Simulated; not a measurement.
# TiSi: one candidate structure, part 2 of 3

Aim: relax TiSi from this start, structure reported for this formula (Pmm2, No. 25), and see where it ends.

DFT PBE, scalar-relativistic, plane waves, PAW. Earlier steps stand in the parts before.

**3. Rough relaxation on the coarse mesh**

input.yaml

```yaml
crystal:
  lattice:
    - [3.618, 0.0, 0.0]
    - [0.0, 6.492, 0.0]
    - [0.0, 0.0, 4.973]
  atoms:
    - { symbol: Ti, position: [0.0, 0.5, 0.0] }
    - { symbol: Ti, position: [0.5, 0.5, 0.5] }
    - { symbol: Ti, position: [0.5, 0.0, 0.5] }
    - { symbol: Ti, position: [0.0, 0.0, 0.0] }
    - { symbol: Si, position: [0.0, 0.766, 0.625] }
    - { symbol: Si, position: [0.0, 0.234, 0.625] }
    - { symbol: Si, position: [0.5, 0.288, 0.078] }
    - { symbol: Si, position: [0.5, 0.712, 0.078] }
basis:
  ecutwfc: 420
kpoints:
  mp_grid: { grid: [6, 4, 4] }
hamiltonian:
  xc: pbe
scf:
  occupations: { method: gaussian, width: 0.1 }
  lower_state_search: "off"
output:
  forces: true
  stress: true
  eigenvalues: true
relax:
  adjacent_minimum: "off"
  f_tol: 0.04
  max_steps: 70
  cell: { stress_tol: 0.4 }
```

Started as:

```console
> dft run input.yaml --threads 1 --pin off --max-ram 2560MiB --backend cpu --events-out ev --progress --plain --runs-dir out
```

The program printed:

```text
Warning: RAYON_NUM_THREADS=1 ignored (pool sized by the plan → 1); use --threads N
Engine: dft, x86_64-unknown-linux-gnu
Pseudopotentials: kind: paw
Pseudopotential: Ti, paw, valence charge 12, recommended cutoff 420 eV (normal), Ti.paw
Pseudopotential: Si, paw, valence charge 4, recommended cutoff 420 eV (normal), Si.paw
Functional definition: PBE
  parameter kappa = 0.804
  parameter beta = 0.06672455060314922
  exchange = pbe_x(kappa = kappa, mu = beta*pi^2/3)
  correlation = pbe_c(beta = beta)
Crystal: 8 atoms, lattice volume = 116.806 Å³
Basis set: ecut = 420 eV, 2281 PW (Γ), exchange–correlation on 50×90×72 points (8 copies of the dense FFT grid, shifted against one another)
Bands: 40, of which v1, the nominal top of the filled ones, is band 32 counted from 1 (31 counted from 0)
Symmetry: 4 space group operations
Space group: Pmm2 (ITA 25), of the structure as read, at distance tolerance 4.9e-5 Å
k-points: 36 of 96 (time reversal used)
Non-local potential: Ti, projectors of the file, l = 0: 3, l = 1: 2, l = 2: 3, l = 3: 1
Non-local potential: Si, projectors of the file, l = 0: 2, l = 1: 2, l = 2: 2
PAW form: soft (Blöchl's): semilocal exchange-correlation on the pseudo side does not see the compensation charge
PAW one-centre angular grid: Ti, 590 points (default); XC on 64 Gauss nodes
PAW one-centre angular grid: Si, 110 points (default); XC on 64 Gauss nodes
Initial density: superposition of atomic densities (neutral atoms: chi_scale 0, normalization atom), corrected by the library's trained network
Initial wavefunctions: pseudopotential atomic-orbital guess
Functional: x = pbe(κ = 0.804, μ = 0.2195149727645171), c = pbe(β = 0.06672455060314922)
SCF iter   1: F=—  HF=-12542.772522 eV  |F-HF|=—  |Δ(HF+E_count)|=         —  Δρ=6.02e-3  dr2=4.65e-2  ethr=1.77e-3  ⟨swp⟩=5.5  Hψ=5965  notcnv=0
preconditioner: auto → Kerker (q_TF=auto, 2.468 Å⁻¹)  [metal: Δε(μ)=0.027 eV  Ē_g=4.840 eV  σ=0.100 eV  W_gap=0.15  n_scr=32 (ndim 8)  ℏωp=19.4 eV  f_vac=0.000  D(μ)=5.37/eV (n_scr^D=42)]
SCF iter   2: F=—  HF=-12542.770120 eV  |F-HF|=—  |Δ(HF+E_count)|=   2.40e-3  Δρ=3.39e-3  dr2=1.40e-2  ethr=7.27e-5  ⟨swp⟩=1.1  Hψ=1731  notcnv=0
SCF iter   3: F=—  HF=-12542.769299 eV  |F-HF|=—  |Δ(HF+E_count)|=   8.20e-4  Δρ=5.26e-4  dr2=3.64e-4  ethr=2.18e-5  ⟨swp⟩=2.0  Hψ=1771  notcnv=0
SCF iter   4: F=—  HF=-12542.769248 eV  |F-HF|=—  |Δ(HF+E_count)|=   5.11e-5  Δρ=1.32e-4  dr2=2.18e-5  ethr=5.69e-7  ⟨swp⟩=2.0  Hψ=1905  notcnv=0
SCF iter   5: F=—  HF=-12542.769148 eV  |F-HF|=—  |Δ(HF+E_count)|=   1.00e-4  Δρ=4.96e-5  dr2=2.94e-6  ethr=3.41e-8  ⟨swp⟩=2.0  Hψ=2298  notcnv=0
SCF iter   6: F=—  HF=-12542.769148 eV  |F-HF|=—  |Δ(HF+E_count)|=   4.35e-7  Δρ=1.74e-5  dr2=3.19e-7  ethr=4.60e-9  ⟨swp⟩=2.0  Hψ=2384  notcnv=0
SCF iter   7: F=-12542.769148 eV  HF=-12542.769148 eV  |F-HF|=3.09e-9  |Δ(HF+E_count)|=   3.40e-8  Δρ=3.22e-6  dr2=1.21e-8  ethr=1.56e-10  ⟨swp⟩=8.9  Hψ=5624  notcnv=0
SCF 1 converged in 7 iterations: F = -12542.769148 eV  dr2 = 1.21e-8
relax step   1: F+E_penalty+E_count = -12542.76914755 eV  Δ(F+E_penalty+E_count) = +0.000e0 eV  max|allowed force component| = 3.382e0 eV/Å  Δτ_max = 0.0000 Å  P = +17.513 GPa  Ω = 116.806 Å³  (7 SCF iters, dr2 threshold 1.00e-7 eV, accepted)
Crystal: 8 atoms, lattice volume = 121.705 Å³
Basis set: ecut = 420 eV, 2375 PW (Γ), exchange–correlation on 50×90×72 points (8 copies of the dense FFT grid, shifted against one another)
Initial density: handed on by an earlier stage of this run
Initial wavefunctions: those handed on with the density
iter 1 solved again at ethr=1.90e-3 eV; its pass at ethr=3.10e-3 eV (dr2=1.22e0 eV) is discarded
SCF iter   1: F=—  HF=-12544.741755 eV  |F-HF|=—  |Δ(HF+E_count)|=         —  Δρ=1.96e-2  dr2=1.22e0  ethr=1.90e-3  ⟨swp⟩=1.0  Hψ=7544  notcnv=0
preconditioner: auto → Kerker (q_TF=auto, 2.451 Å⁻¹)  [metal: Δε(μ)=0.022 eV  Ē_g=4.759 eV  σ=0.100 eV  W_gap=0.12  n_scr=32 (ndim 8)  ℏωp=19.0 eV  f_vac=0.000  D(μ)=6.90/eV (n_scr^D=64)]
SCF iter   2: F=—  HF=-12544.626991 eV  |F-HF|=—  |Δ(HF+E_count)|=   1.15e-1  Δρ=9.42e-3  dr2=2.89e-1  ethr=1.90e-3  ⟨swp⟩=2.1  Hψ=1681  notcnv=0
SCF iter   3: F=—  HF=-12544.579621 eV  |F-HF|=—  |Δ(HF+E_count)|=   4.74e-2  Δρ=1.77e-3  dr2=6.95e-3  ethr=4.52e-4  ⟨swp⟩=2.1  Hψ=2073  notcnv=0  defer=1
SCF iter   4: F=—  HF=-12544.578649 eV  |F-HF|=—  |Δ(HF+E_count)|=   9.72e-4  Δρ=7.15e-4  dr2=6.72e-4  ethr=1.09e-5  ⟨swp⟩=2.0  Hψ=2018  notcnv=0  defer=2
SCF iter   5: F=—  HF=-12544.578441 eV  |F-HF|=—  |Δ(HF+E_count)|=   2.08e-4  Δρ=2.03e-4  dr2=5.04e-5  ethr=1.05e-6  ⟨swp⟩=2.3  Hψ=2382  notcnv=0  defer=2
SCF iter   6: F=—  HF=-12544.578437 eV  |F-HF|=—  |Δ(HF+E_count)|=   4.22e-6  Δρ=4.68e-5  dr2=2.38e-6  ethr=7.88e-8  ⟨swp⟩=2.2  Hψ=1952  notcnv=0  defer=2
SCF iter   7: F=-12544.578436 eV  HF=-12544.578437 eV  |F-HF|=7.92e-8  |Δ(HF+E_count)|=   1.19e-7  Δρ=9.43e-6  dr2=1.42e-7  ethr=1.25e-9  ⟨swp⟩=6.7  Hψ=6412  notcnv=0
SCF 2 converged in 7 iterations: F = -12544.578436 eV  dr2 = 1.42e-7
relax step   2: F+E_penalty+E_count = -12544.57843643 eV  Δ(F+E_penalty+E_count) = -1.809e0 eV  max|allowed force component| = 1.850e0 eV/Å  Δτ_max = 0.0951 Å  P = +5.179 GPa  Ω = 121.705 Å³  energy of the carried Pulay correction = -8.195e-4 eV  (7 SCF iters, dr2 threshold 8.00e-7 eV, accepted)
Crystal: 8 atoms, lattice volume = 121.380 Å³
Basis set: ecut = 420 eV, 2365 PW (Γ), exchange–correlation on 50×90×72 points (8 copies of the dense FFT grid, shifted against one another)
iter 1 solved again at ethr=1.74e-3 eV; its pass at ethr=3.10e-3 eV (dr2=1.11e0 eV) is discarded
SCF iter   1: F=—  HF=-12545.690751 eV  |F-HF|=—  |Δ(HF+E_count)|=         —  Δρ=2.05e-2  dr2=1.11e0  ethr=1.74e-3  ⟨swp⟩=1.0  Hψ=7934  notcnv=0
preconditioner: auto → Kerker (q_TF=auto, 2.452 Å⁻¹)  [metal: Δε(μ)=0.023 eV  Ē_g=4.875 eV  σ=0.100 eV  W_gap=0.13  n_scr=32 (ndim 8)  ℏωp=19.1 eV  f_vac=0.000  D(μ)=4.81/eV (n_scr^D=38)]
SCF iter   2: F=—  HF=-12545.601014 eV  |F-HF|=—  |Δ(HF+E_count)|=   8.97e-2  Δρ=9.23e-3  dr2=2.33e-1  ethr=1.74e-3  ⟨swp⟩=2.4  Hψ=1734  notcnv=0
SCF iter   3: F=—  HF=-12545.572885 eV  |F-HF|=—  |Δ(HF+E_count)|=   2.81e-2  Δρ=1.78e-3  dr2=5.23e-3  ethr=3.64e-4  ⟨swp⟩=2.1  Hψ=1906  notcnv=0  defer=3
SCF iter   4: F=—  HF=-12545.572125 eV  |F-HF|=—  |Δ(HF+E_count)|=   7.61e-4  Δρ=7.16e-4  dr2=7.31e-4  ethr=8.17e-6  ⟨swp⟩=2.0  Hψ=2145  notcnv=0  defer=3
SCF iter   5: F=—  HF=-12545.571957 eV  |F-HF|=—  |Δ(HF+E_count)|=   1.67e-4  Δρ=1.74e-4  dr2=4.24e-5  ethr=1.14e-6  ⟨swp⟩=2.8  Hψ=2704  notcnv=0  defer=3
SCF iter   6: F=—  HF=-12545.571955 eV  |F-HF|=—  |Δ(HF+E_count)|=   2.76e-6  Δρ=5.03e-5  dr2=3.27e-6  ethr=6.63e-8  ⟨swp⟩=2.2  Hψ=2023  notcnv=0  defer=3
SCF iter   7: F=-12545.571954 eV  HF=-12545.571954 eV  |F-HF|=8.06e-8  |Δ(HF+E_count)|=   2.40e-7  Δρ=1.26e-5  dr2=1.90e-7  ethr=1.25e-9  ⟨swp⟩=8.3  Hψ=6588  notcnv=0
SCF 3 converged in 7 iterations: F = -12545.571954 eV  dr2 = 1.90e-7
relax step   3: F+E_penalty+E_count = -12545.57195431 eV  Δ(F+E_penalty+E_count) = -9.935e-1 eV  max|allowed force component| = 5.185e-1 eV/Å  Δτ_max = 0.1303 Å  P = +1.126 GPa  Ω = 121.380 Å³  energy of the carried Pulay correction = -7.662e-4 eV  (7 SCF iters, dr2 threshold 8.00e-7 eV, accepted)
[... from here on, the SCF cycles and remarks between the steps are left out ...]
relax step   4: F+E_penalty+E_count = -12545.95829444 eV  Δ(F+E_penalty+E_count) = -3.863e-1 eV  max|allowed force component| = 2.799e-1 eV/Å  Δτ_max = 0.1071 Å  P = +1.013 GPa  Ω = 118.275 Å³  energy of the carried Pulay correction = -2.493e-4 eV  (7 SCF iters, dr2 threshold 8.00e-7 eV, accepted)
relax step   5: F+E_penalty+E_count = -12546.06080657 eV  Δ(F+E_penalty+E_count) = -1.025e-1 eV  max|allowed force component| = 1.291e-1 eV/Å  Δτ_max = 0.1230 Å  P = +2.176 GPa  Ω = 114.972 Å³  energy of the carried Pulay correction = +3.157e-4 eV  (6 SCF iters, dr2 threshold 8.00e-7 eV, accepted)
relax step   6: F+E_penalty+E_count = -12546.04023393 eV  Δ(F+E_penalty+E_count) = +2.057e-2 eV  max|allowed force component| = 2.534e-1 eV/Å  Δτ_max = 0.0852 Å  P = +3.657 GPa  Ω = 112.836 Å³  energy of the carried Pulay correction = +6.898e-4 eV  (6 SCF iters, dr2 threshold 8.00e-7 eV, rejected (line search))
relax step   7: F+E_penalty+E_count = -12546.10808506 eV  Δ(F+E_penalty+E_count) = -4.728e-2 eV  max|allowed force component| = 1.519e-1 eV/Å  Δτ_max = 0.0156 Å  P = +0.307 GPa  Ω = 116.080 Å³  energy of the carried Pulay correction = +1.244e-4 eV  (8 SCF iters, accepted)
relax step   8: F+E_penalty+E_count = -12546.11534116 eV  Δ(F+E_penalty+E_count) = -7.256e-3 eV  max|allowed force component| = 1.561e-3 eV/Å  Δτ_max = 0.0376 Å  P = +0.219 GPa  Ω = 115.750 Å³  energy of the carried Pulay correction = +1.812e-4 eV  (6 SCF iters, dr2 threshold 8.00e-7 eV, accepted)
relax step   9: F+E_penalty+E_count = -12546.11775795 eV  Δ(F+E_penalty+E_count) = -2.417e-3 eV  max|allowed force component| = 3.176e-3 eV/Å  Δτ_max = 0.0009 Å  P = -0.159 GPa  Ω = 116.233 Å³  energy of the carried Pulay correction = +9.806e-5 eV  (6 SCF iters, dr2 threshold 8.00e-7 eV, accepted)
relax step  10: F+E_penalty+E_count = -12546.14865863 eV  Δ(F+E_penalty+E_count) = -3.090e-2 eV  max|allowed force component| = 3.172e-3 eV/Å  Δτ_max = 0.0000 Å  P = +0.295 GPa  Ω = 116.233 Å³  stress off target by 1.14e0 GPa  SCF on the basis re-selected at this cell (its energy is not comparable with the rows above)  (6 SCF iters)
relax step  11: F+E_penalty+E_count = -12546.15136967 eV  Δ(F+E_penalty+E_count) = -2.711e-3 eV  max|allowed force component| = 2.189e-3 eV/Å  Δτ_max = 0.0008 Å  P = +0.067 GPa  Ω = 116.327 Å³  energy of the carried Pulay correction = -1.697e-5 eV  (6 SCF iters, dr2 threshold 8.00e-7 eV, accepted)
iter 1 solved again at ethr=1.37e-7 eV; its pass at ethr=3.10e-3 eV (dr2=8.77e-5 eV) is discarded
SCF iter   1: F=—  HF=-12546.151374 eV  |F-HF|=—  |Δ(HF+E_count)|=         —  Δρ=6.95e-5  dr2=1.23e-7  ethr=1.37e-7  ⟨swp⟩=3.2  Hψ=9283  notcnv=0
preconditioner: auto → Kerker (q_TF=auto, 2.470 Å⁻¹)  [metal: Δε(μ)=0.044 eV  Ē_g=5.234 eV  σ=0.100 eV  W_gap=0.24  n_scr=38 (ndim 8)  ℏωp=19.5 eV  f_vac=0.000  D(μ)=4.15/eV (n_scr^D=38)]
SCF iter   2: F=—  HF=-12546.151373 eV  |F-HF|=—  |Δ(HF+E_count)|=   8.95e-7  Δρ=3.52e-5  dr2=3.12e-8  ethr=1.92e-10  ⟨swp⟩=2.1  Hψ=2389  notcnv=0
iter 3 did not close the SCF: its close was put off for the readings that it lacked (scf_convergence_deferred on its scf_iter line)
SCF iter   3: F=-12546.151377 eV  HF=-12546.151377 eV  |F-HF|=4.59e-9  |Δ(HF+E_count)|=   3.10e-6  Δρ=1.52e-6  dr2=3.43e-10  ethr=4.88e-11  ⟨swp⟩=1.0  Hψ=1441  notcnv=0
iter 4 did not close the SCF: its close was put off for the readings that it lacked (scf_convergence_deferred on its scf_iter line)
SCF iter   4: F=-12546.151377 eV  HF=-12546.151377 eV  |F-HF|=1.09e-11  |Δ(HF+E_count)|=   4.69e-9  Δρ=3.11e-7  dr2=5.44e-11  ethr=1.00e-12  ⟨swp⟩=1.4  Hψ=1515  notcnv=0
iter 5 did not close the SCF: its close was put off for the readings that it lacked (scf_convergence_deferred on its scf_iter line)
SCF iter   5: F=-12546.151377 eV  HF=-12546.151377 eV  |F-HF|=1.82e-12  |Δ(HF+E_count)|=  2.36e-11  Δρ=9.02e-8  dr2=8.21e-12  ethr=1.00e-12  ⟨swp⟩=1.0  Hψ=1440  notcnv=0
iter 6 did not close the SCF: its close was put off for the readings that it lacked (scf_convergence_deferred on its scf_iter line)
SCF iter   6: F=-12546.151377 eV  HF=-12546.151377 eV  |F-HF|=0.00e0  |Δ(HF+E_count)|=  1.82e-12  Δρ=2.00e-8  dr2=4.68e-13  ethr=1.00e-12  ⟨swp⟩=1.0  Hψ=1440  notcnv=0
SCF iter   7: F=-12546.151377 eV  HF=-12546.151377 eV  |F-HF|=1.82e-12  |Δ(HF+E_count)|=    0.00e0  Δρ=6.18e-9  dr2=3.12e-14  ethr=1.00e-12  ⟨swp⟩=1.6  Hψ=3110  notcnv=0
SCF 12 converged in 7 iterations: F = -12546.151377 eV  dr2 = 3.12e-14
relax step  12: F+E_penalty+E_count = -12546.15137655 eV  Δ(F+E_penalty+E_count) = -6.874e-6 eV  max|allowed force component| = 2.192e-3 eV/Å  Δτ_max = 0.0000 Å  P = +0.067 GPa  Ω = 116.327 Å³  stress off target by 2.00e-1 GPa  SCF on the basis re-selected at this cell (its energy is not comparable with the rows above)  (7 SCF iters)
basis re-selected at this cell: Δ(F+E_penalty+E_count) = -6.874e-6 eV, ΔP = +0.000 GPa vs the last step (what re-selecting the basis moved, of the pressure what is left beyond the Pulay correction that the steps carried, after the strain that the cell walked since its last selection, with what the two solves' SCF thresholds leave and, on support functions, any second-order correction that the steps lacked; it is no measure of the basis error at this ecutwfc). This SCF's stress stands 2.00e-1 GPa from its target on what of the cell is left free (relax.cell.stress_tol is 4.00e-1 GPa) and its largest allowed force component is 2.19e-3 eV/Å (relax.f_tol is 4.00e-2 eV/Å): within both
SCF converged after 7 iterations
Free energy (F): -12546.151377 eV
Harris-Foulkes:  -12546.151377 eV  (|F-HF|=1.82e-12)
Internal energy: -12546.130618 eV  (E = F + TS)
E sigma→0 (E₀):  -12546.140997 eV
Entropy (-TS):   -0.020759 eV (-2.595 meV/atom)
Fermi energy:    13.587630 eV
--- Per-component energies (eV) ---
  E_band       = -505.824536
  E_kinetic    = 1268.089378
  E_local      = -3831.881136  (includes V_loc(G=0)·N_el)
  E_nonlocal   = 135.285299
  E_hartree    = 1652.974847
  E_xc         = -619.112511
  E_vxc        = -686.413019  (∫ρ·V_xc dr)
  E_paw        = -6243.337348  (= ΣΔE_a)
  E_vpaw       = -696.855268  (= ΣTr[D̂ρ^β])
  E_aug_tail   = 0.000517  (compensation charges beyond the density's cutoff)
  E_ewald      = -4908.149665
  E_smearing   = -0.020759  (= −TS)
  E_closure    = -0.000000  (closes the sum)
  Σ components = -12546.151377   (vs F -12546.151377, Δ=0.00e0)
--- Forces (eV/Å), atoms counted from 1 ---
  atom   1  Ti    -0.00000000    -0.00000000     0.00091196
  atom   2  Ti     0.00000000     0.00000000    -0.00004270
  atom   3  Ti    -0.00000000    -0.00000000     0.00076009
  atom   4  Ti     0.00000000     0.00000000    -0.00027789
  atom   5  Si    -0.00000000    -0.00219243    -0.00036178
  atom   6  Si     0.00000000     0.00219243    -0.00036178
  atom   7  Si    -0.00000000    -0.00064909    -0.00031397
  atom   8  Si     0.00000000     0.00064909    -0.00031397
  max |Σ_I F_I| component: 4.67e-8 eV/Å
--- Stress (GPa, compression-positive) ---
       -0.028970       0.000000      -0.000000
        0.000000       0.199906       0.000000
       -0.000000       0.000000       0.031458
  P = ⅓ Tr σ = 0.0675 GPa (0.675 kbar)
--- Band table (eV; the first three rows and the last of 36) ---
  k-point 0: bands = ["-43.1471", "-43.1453", "-42.9995", "-42.9982", "-19.6179", "-19.5950", "-19.5907", "-19.5762", "-19.5554", "-19.5516", "-19.4571", "-19.4325", "-19.1187", "-19.1170", "-19.0307", "-19.0292", "1.6653", "2.9810", "6.9636", "7.8039", "8.8100", "9.6698", "9.7973", "10.0036", "10.5817", "11.0607", "11.4718", "11.6783", "12.2615", "12.2929", "12.5589", "12.6872", "13.0523", "14.0304", "14.3123", "15.0437", "15.3117", "15.6998", "15.7804", "15.8071"]
  k-point 1: bands = ["-43.1254", "-43.1238", "-43.0211", "-43.0198", "-19.5936", "-19.5549", "-19.5203", "-19.5158", "-19.4931", "-19.4896", "-19.4799", "-19.4532", "-19.1843", "-19.1824", "-19.1218", "-19.1192", "2.2246", "3.3979", "6.1419", "6.6977", "7.5720", "9.7681", "10.2364", "10.4442", "11.4885", "11.5303", "11.7894", "12.1327", "12.4478", "12.9849", "13.1913", "13.2568", "13.3379", "13.7369", "14.2798", "14.8522", "14.8599", "14.9266", "15.1930", "15.5312"]
  k-point 2: bands = ["-43.0733", "-43.0733", "-43.0718", "-43.0718", "-19.5360", "-19.5360", "-19.5037", "-19.5037", "-19.3404", "-19.3404", "-19.3376", "-19.3376", "-19.3291", "-19.3291", "-19.3250", "-19.3250", "3.8165", "3.8166", "4.6479", "4.6479", "9.0057", "9.0057", "11.4942", "11.4943", "11.5580", "11.5580", "11.6194", "11.6194", "12.4242", "12.4242", "14.0833", "14.0833", "14.1867", "14.1867", "14.3475", "14.3475", "14.4854", "14.4854", "14.7252", "14.7253"]
  k-point 35: bands = ["-43.0704", "-43.0704", "-43.0703", "-43.0702", "-19.6654", "-19.6654", "-19.6653", "-19.6653", "-19.5149", "-19.5148", "-19.5147", "-19.5147", "-19.0252", "-19.0252", "-19.0251", "-19.0250", "5.6274", "5.6274", "5.6274", "5.6274", "7.6766", "7.6766", "7.6768", "7.6768", "10.7046", "10.7048", "10.7049", "10.7051", "12.5733", "12.5734", "12.5735", "12.5736", "15.1164", "15.1165", "15.1166", "15.1167", "15.7254", "15.7254", "15.7256", "15.7256"]
--- Relaxed structure (10 steps of the walk, 9 accepted, 2 SCFs on fresh bases) ---
  F+E_penalty+E_count = -12546.15137655 eV   max|allowed force component| = 2.192e-3 eV/Å   (the final SCF, on the basis selected at the relaxed cell)
  cell:  # Å, volume = 116.3270 Å³
    - [3.711418954731095, -3.5473044762714597e-17, 2.9941225370462277e-17]
    - [-6.365146672181955e-17, 7.6386428872398895, -6.713778219929448e-32]
    - [4.115470253380567e-17, -5.142886489172697e-32, 4.103216911323156]
  atoms:
    - { symbol: Ti, position: [-3.868844905037508e-18, 0.49999999999999994, 0.05070504694483039] }
    - { symbol: Ti, position: [0.49999999999999994, 0.49999999999999994, 0.5507207695964506] }
    - { symbol: Ti, position: [0.49999999999999994, 1.7535936746491422e-33, 0.5507256345121753] }
    - { symbol: Ti, position: [-3.871778595472337e-18, 9.661135492076402e-34, 0.05074349586559903] }
    - { symbol: Si, position: [7.254471464823352e-18, 0.7500248321262791, 0.5507777351945397] }
    - { symbol: Si, position: [4.071992007161528e-18, 0.2499751678737207, 0.5507777351945397] }
    - { symbol: Si, position: [0.49999999999999994, 0.25000585934059266, 0.05077479134593267] }
    - { symbol: Si, position: [0.49999999999999994, 0.7499941406594071, 0.05077479134593267] }
```

Run time: 1.7 min. Hardware: 1 thread of Intel Xeon 6975P-C (Granite Rapids), shared host; peak memory 0.47 GiB.

Step by step:

```
step  E - E(step 1) (eV/cell)  largest force component (eV/Å)  pressure (GPa)  volume (Å³)
   1                   0.0000                          3.3818           17.51       116.81
   2                  -1.8093                          1.8501            5.18       121.71
   3                  -2.8028                          0.5184            1.13       121.38
   4                  -3.1891                          0.2799            1.01       118.28
   5                  -3.2917                          0.1291            2.18       114.97
   6                  -3.2711                          0.2534            3.66       112.84
   7                  -3.3389                          0.1519            0.31       116.08
   8                  -3.3462                          0.0016            0.22       115.75
   9                  -3.3486                          0.0032           -0.16       116.23
  10                  -3.3795                          0.0032            0.30       116.23
  11                  -3.3822                          0.0022            0.07       116.33
  12                  -3.3822                          0.0022            0.07       116.33
```

Step 1 is the start. Steps 10, 12 each repeat the geometry before them on a plane-wave basis chosen anew, so the energy can jump there without any move. Step 6 was tried and not accepted.

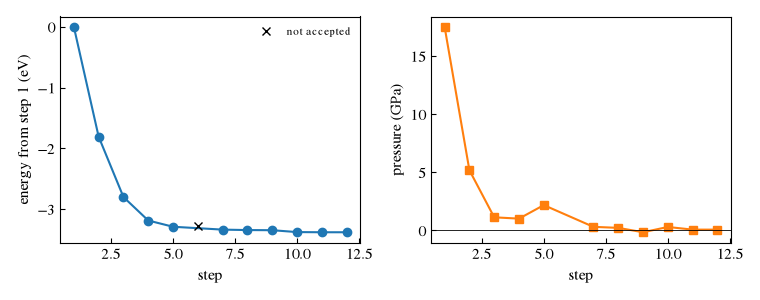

Energy and pressure along the relaxation.

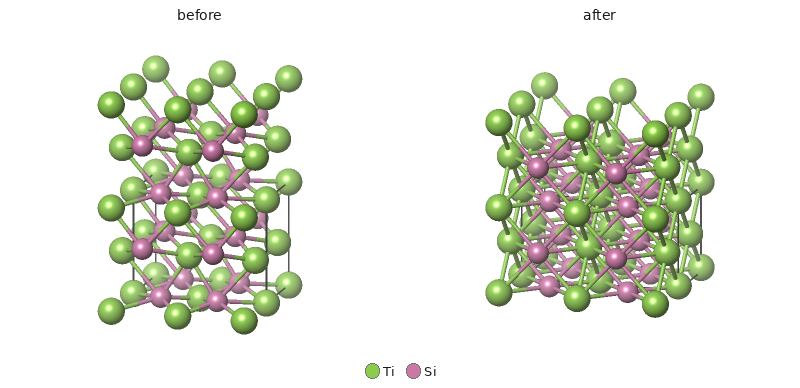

The structure before (left) and after (right) the relaxation, drawn at the same scale.

|  | before | after | change |
| --- | --- | --- | --- |
| a (Å) | 3.618 | 3.711 | +2.6 % |
| b (Å) | 6.492 | 7.639 | +17.7 % |
| c (Å) | 4.973 | 4.103 | -17.5 % |
| volume (Å³/atom) | 14.60 | 14.54 | -0.4 % |
| shortest distance (Å) | 2.306 | 2.663 | +15.5 % |
| space group (0.01 Å) | Pmm2 | Cmmm | changed |

(Part 2 of 3 ends here.)
